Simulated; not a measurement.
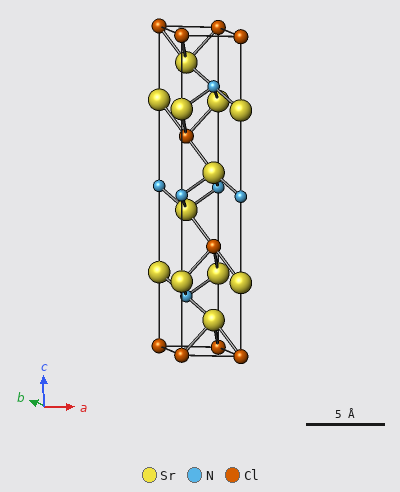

**Figure 1.** The structure as given in the input (ball-and-stick view of the cell 3 times as large as that of the calculation, set on its symmetry axes, seen slightly off an axis).

## Sr2NCl: single-point calculation

The run: single-point calculation of Sr2NCl (R-3m, 4 atoms in the cell). Method and program: DFT, PBEsol, all-electron LAPW, scalar-relativistic; levels and slopes about the band extrema at the converged density, no spin polarisation.

The structure derives from an entry of the Crystallography Open Database.

### The input
```yaml
crystal:
  lattice:
    - [1.92377277455, 1.11069072925, 6.9737588689]
    - [-1.92377277455, 1.11069072925, 6.9737588689]
    - [0.0, -2.22138145849, 6.9737588689]
  atoms:
    - { symbol: Sr, position: [0.230511180809, 0.230511180809, 0.230511180809] }
    - { symbol: Sr, position: [0.769488819191, 0.769488819191, 0.769488819191] }
    - { symbol: "N", position: [0.5, 0.5, 0.5] }
    - { symbol: Cl, position: [0.0, 0.0, 0.0] }
kpoints:
  mp_grid: { grid: [8, 8, 8] }
scf:
  occupations: { method: fixed }
hamiltonian:
  xc: pbesol
  pseudopotentials: { kind: all_electron, lapw: { basis_error: 0.001 } }
output:
  eigenstates:
    kpoints:
      - [0.0, -0.5, -0.5]
      - [0.00153089, -0.50153089, -0.5]
      - [0.003061779, -0.503061779, -0.5]
      - [0.006123559, -0.506123559, -0.5]
      - [0.00088386, -0.49911614, -0.501767719]
      - [0.001767719, -0.498232281, -0.503535438]
      - [0.003535438, -0.496464562, -0.507070877]
      - [0.005549541, -0.494450459, -0.494450459]
      - [0.011099082, -0.488900918, -0.488900918]
      - [0.022198164, -0.477801836, -0.477801836]
      - [0.001707486, -0.500457519, -0.501249966]
      - [0.003414971, -0.500915039, -0.502499932]
      - [0.006829943, -0.501830078, -0.504999865]
      - [0.000457519, -0.501707486, -0.498750034]
      - [0.000915039, -0.503414971, -0.497500068]
      - [0.001830078, -0.506829943, -0.495000135]
      - [0.005006621, -0.497158384, -0.496075882]
      - [0.010013241, -0.494316769, -0.492151764]
      - [0.020026482, -0.488633538, -0.484303528]
      - [0.004549101, -0.495450899, -0.497325848]
      - [0.009098202, -0.490901798, -0.494651696]
      - [0.018196405, -0.481803595, -0.489303393]
      - [0.0, 0.0, 0.0]
      - [0.00153089, -0.00153089, 0.0]
      - [0.003061779, -0.003061779, 0.0]
      - [0.006123559, -0.006123559, 0.0]
      - [0.00088386, 0.00088386, -0.001767719]
      - [0.001767719, 0.001767719, -0.003535438]
      - [0.003535438, 0.003535438, -0.007070877]
      - [0.005549541, 0.005549541, 0.005549541]
      - [0.011099082, 0.011099082, 0.011099082]
      - [0.022198164, 0.022198164, 0.022198164]
      - [0.001707486, -0.000457519, -0.001249966]
      - [0.003414971, -0.000915039, -0.002499932]
      - [0.006829943, -0.001830078, -0.004999865]
      - [0.005006621, 0.002841616, 0.003924118]
      - [0.010013241, 0.005683231, 0.007848236]
      - [0.020026482, 0.011366462, 0.015696472]
      - [0.004549101, 0.004549101, 0.002674152]
      - [0.009098202, 0.009098202, 0.005348304]
      - [0.018196405, 0.018196405, 0.010696607]
      - [0.004598185, 0.002830466, 0.002183436]
      - [0.00919637, 0.005660932, 0.004366872]
      - [0.018392741, 0.011321864, 0.008733743]
      - [0.0, -0.5, -0.5]
      - [0.00153089, -0.50153089, -0.5]
      - [0.003061779, -0.503061779, -0.5]
      - [0.006123559, -0.506123559, -0.5]
      - [0.00088386, -0.49911614, -0.501767719]
      - [0.001767719, -0.498232281, -0.503535438]
      - [0.003535438, -0.496464562, -0.507070877]
      - [0.005549541, -0.494450459, -0.494450459]
      - [0.011099082, -0.488900918, -0.488900918]
      - [0.022198164, -0.477801836, -0.477801836]
      - [0.001707486, -0.500457519, -0.501249966]
      - [0.003414971, -0.500915039, -0.502499932]
      - [0.006829943, -0.501830078, -0.504999865]
      - [0.000457519, -0.501707486, -0.498750034]
      - [0.000915039, -0.503414971, -0.497500068]
      - [0.001830078, -0.506829943, -0.495000135]
      - [0.005006621, -0.497158384, -0.496075882]
      - [0.010013241, -0.494316769, -0.492151764]
      - [0.020026482, -0.488633538, -0.484303528]
      - [0.004549101, -0.495450899, -0.497325848]
      - [0.009098202, -0.490901798, -0.494651696]
      - [0.018196405, -0.481803595, -0.489303393]
    de_dk: true
    e_range: [-3, 4.781526127501]
checkpoint:
  read: ck
  post_process_only: true
```

Launched with:
```bash
dft run input.yaml --threads 1 --pin off --max-ram 3072MiB --backend cpu --events-out ev --progress --plain --runs-dir out
```

### The program's output
```
LAPW: plane waves up to 7.344 Å⁻¹, error target 1.0e-3 eV per atom; small_component_spin mean_spin; N in spheres of 1.230 Å, 5 of its electrons in bands, Dirac shells []; Cl in spheres of 1.362 Å, 15 of its electrons in bands, Dirac shells []; Sr in spheres of 1.362 Å, 28 of its electrons in bands, Dirac shells [] (how accurate: hamiltonian.pseudopotentials.lapw.basis_error, Limitations)
Engine: dft, x86_64-unknown-linux-gnu
Pseudopotentials: kind: all_electron
Pseudopotential: Sr, LAPW, valence charge 28, lapw/all_electron/scalar/gaussian/Sr, Koelling and Harmon's equation, gaussian nucleus
Pseudopotential: N, LAPW, valence charge 5, lapw/all_electron/scalar/gaussian/N, Koelling and Harmon's equation, gaussian nucleus
Pseudopotential: Cl, LAPW, valence charge 15, lapw/all_electron/scalar/gaussian/Cl, Koelling and Harmon's equation, gaussian nucleus
Functional definition: PBEsol
  exchange = pbesol_x
  correlation = pbesol_c
Crystal: 4 atoms, lattice volume = 89.406 Å³
Basis set: ecut = 205.50882961735834 eV, 611 PW (Γ), FFT grids on a1−a3, a2−a3, a3, exchange–correlation at level 2
Bands: 46, of which v1, the nominal top of the filled ones, is band 38 counted from 1 (37 counted from 0)
Symmetry: 12 space group operations
Space group: R-3m (ITA 166), of the structure as read, at distance tolerance 4.5e-5 Å
k-points: 65 of 512
Non-local potential: Sr, projectors of the file, none
Non-local potential: N, projectors of the file, none
Non-local potential: Cl, projectors of the file, none
Initial density: read from a saved state, or passed on in memory by an earlier SCF of this step, an earlier step, the calling program or the single point that the run made first
Stability of the state it starts from, as read at its close in the unpolarized treatment: not read negative (Ritz values of 1 − χ₀K, real part plus size of imaginary part, from 0.95 to 0.97, by its mixing steps under the symmetry group of the SCF that read it)
Initial wavefunctions: plane waves of lowest kinetic energy (no species holds an atomic orbital)
Functional: x = pbesol(κ = 0.804, μ = 0.12345679012345678), c = pbesol(β = 0.046)
NSCF: frozen V_eff on 65 k-points
the basis was enlarged: its passes take 514.9 KiB over the memory plan, 1 of 1 planned eigensolver slots
SCF 1: post-processed at a frozen density
NSCF: frozen V_eff on 66 k-points
post-processed at a frozen density (a non-self-consistent diagonalisation pass)
Frozen density: held to its close (this run's Kohn–Sham map moves it by 0.677 times the closing residual that it is held to, a close tighter than 2.5e-8 e/Å³ being held as that figure; up to 4 times is held)
Free energy (F): -186964.195543 eV
Harris-Foulkes:  -186964.195543 eV  (|F-HF|=5.82e-11)
Internal energy: -186964.195543 eV  (E = F + TS)
E sigma→0 (E₀):  -186964.195543 eV
Fermi energy:    8.974913 eV
--- Per-component energies (eV) ---
  E_band       = -8024.460628
  E_kinetic    = 192137.269757
  E_xc         = -6553.778973
  E_electrostatic = -372547.686327  (all electrons and nuclei)
  E_smearing   = -0.000000  (= −TS)
  E_closure    = 0.000000  (closes the sum)
  E_atoms      = -186943.976596  (free atoms, spherical and without spin; not in F)
  Σ components = -186964.195543   (vs F -186964.195543, Δ=0.00e0)
--- Band table (eV; the first three rows and the last of 65) ---
  k-point 0: bands = ["-316.7116", "-316.7116", "-239.3169", "-239.3169", "-239.3107", "-239.3107", "-239.3107", "-239.3107", "-237.6813", "-176.8976", "-176.8822", "-176.8822", "-111.5156", "-111.5156", "-111.5126", "-111.5126", "-111.5126", "-111.5126", "-111.5071", "-111.5071", "-111.5071", "-111.5071", "-24.6948", "-24.5921", "-8.0126", "-6.5821", "-6.5821", "-6.5704", "-6.5701", "-6.4835", "-6.4835", "-1.3471", "3.9813", "5.2229", "5.2229", "8.0294", "8.7887", "8.7887", "11.0472", "12.5117", "13.3319", "13.3319", "14.1459", "14.6203", "14.6203", "15.0798"]
  k-point 1: bands = ["-316.7116", "-316.7116", "-239.3169", "-239.3169", "-239.3107", "-239.3107", "-239.3107", "-239.3107", "-237.6813", "-176.8976", "-176.8822", "-176.8822", "-111.5156", "-111.5156", "-111.5126", "-111.5126", "-111.5126", "-111.5126", "-111.5071", "-111.5071", "-111.5071", "-111.5071", "-24.6846", "-24.5891", "-7.9347", "-6.8680", "-6.7164", "-6.6126", "-6.5262", "-6.4886", "-6.2807", "-1.3202", "4.0472", "4.9688", "5.1760", "8.1132", "8.5264", "8.8105", "11.6448", "12.6365", "13.0079", "13.6784", "14.0137", "14.4405", "14.6736", "15.4112"]
  k-point 2: bands = ["-316.7116", "-316.7116", "-239.3169", "-239.3169", "-239.3107", "-239.3107", "-239.3107", "-239.3107", "-237.6813", "-176.8976", "-176.8822", "-176.8822", "-111.5156", "-111.5156", "-111.5126", "-111.5126", "-111.5126", "-111.5126", "-111.5071", "-111.5071", "-111.5071", "-111.5071", "-24.6588", "-24.5831", "-7.7373", "-7.1740", "-6.9344", "-6.6779", "-6.5412", "-6.5084", "-6.1912", "-1.2575", "4.1597", "4.3994", "5.0641", "8.2190", "8.4515", "8.8605", "12.0199", "12.5578", "13.4735", "13.7626", "14.2225", "14.5130", "14.9548", "15.7810"]
  k-point 64: bands = ["-316.7116", "-316.7116", "-239.3169", "-239.3169", "-239.3107", "-239.3107", "-239.3107", "-239.3107", "-237.6813", "-176.8976", "-176.8822", "-176.8822", "-111.5156", "-111.5156", "-111.5126", "-111.5126", "-111.5126", "-111.5126", "-111.5071", "-111.5071", "-111.5071", "-111.5071", "-24.6922", "-24.5948", "-7.7709", "-7.3396", "-6.5819", "-6.5819", "-6.4838", "-6.4838", "-6.0031", "-1.4080", "4.1078", "5.2419", "5.2419", "7.5198", "8.6869", "8.6869", "12.0337", "12.8821", "13.5431", "13.8101", "13.8101", "14.3107", "14.8591", "14.8591"]
```

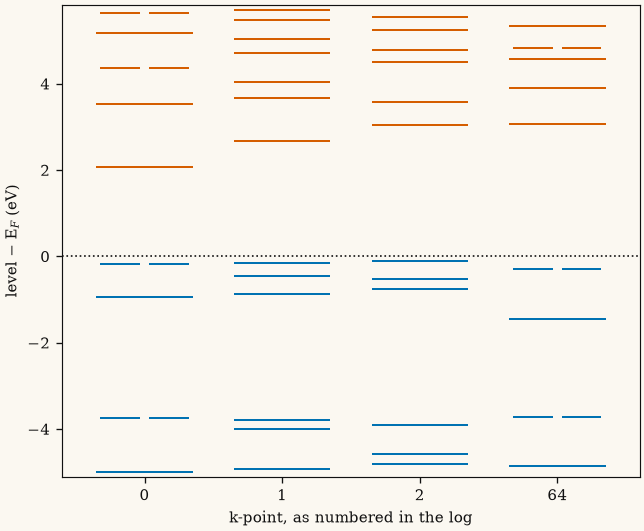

**Figure 2.** Kohn–Sham levels near the Fermi level (dotted) at the few k-points that the log prints; levels within 0.02 eV of each other stand side by side. Among these points the highest filled and lowest empty levels are 2.19 eV apart; the gap on the full mesh, 1.78 eV, has an edge at a point that isn't printed.

### Key numbers

- outcome: converged
- space group (tolerance 0.01 Å): R-3m (166)
- electrons in bands (core shells apart): 76
- free energy: −186964.1955 eV
- Fermi energy: 8.975 eV
- gap on the k-point mesh: 1.78 eV
- hardware: 1 thread of Intel Xeon (Sapphire Rapids), 64 GiB of memory available, shared host
- wall time: 45 s
- peak memory: 0.57 GiB
